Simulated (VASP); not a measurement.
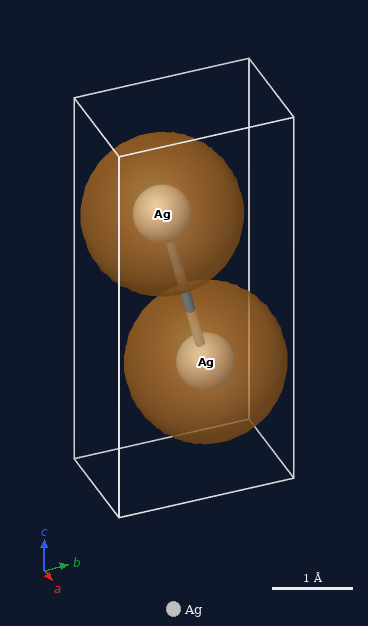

Ag. Isosurface of the valence electron density at 0.5 e/Å³ (orange), seen slightly off an axis. Sticks mark near contacts.

Space group P6₃/mmc; a structure from a database of computed crystals, not necessarily the ambient phase.

Computed with VASP, Kohn-Sham DFT of a periodic cell, r2SCAN, VASP PAW PBE potentials, recommended.

Core electrons are frozen (PAW), and the valence fields are smoothed inside the atomic spheres.

Question: How is the density connected at this value?

Answer: At this value the density breaks into separate islands; it holds about 75 % of the electrons treated as valence. It bridges none of the near contacts. It is pinched off along the sampled Ag–Ag (2.87 Å) contacts. On the grid the lowest density along these lines, outside the cores, is 0.21 e/Å³ (Ag–Ag, 2.87 Å).

Timing: the r2SCAN single point behind this (2 atoms in its input) took 95 s (wall time) on one MPI rank of Intel Xeon Platinum 8488C (Sapphire Rapids). Command: `mpirun -np 1 vasp_std > vasp.out`. The host was shared with other jobs, which can slow a run.
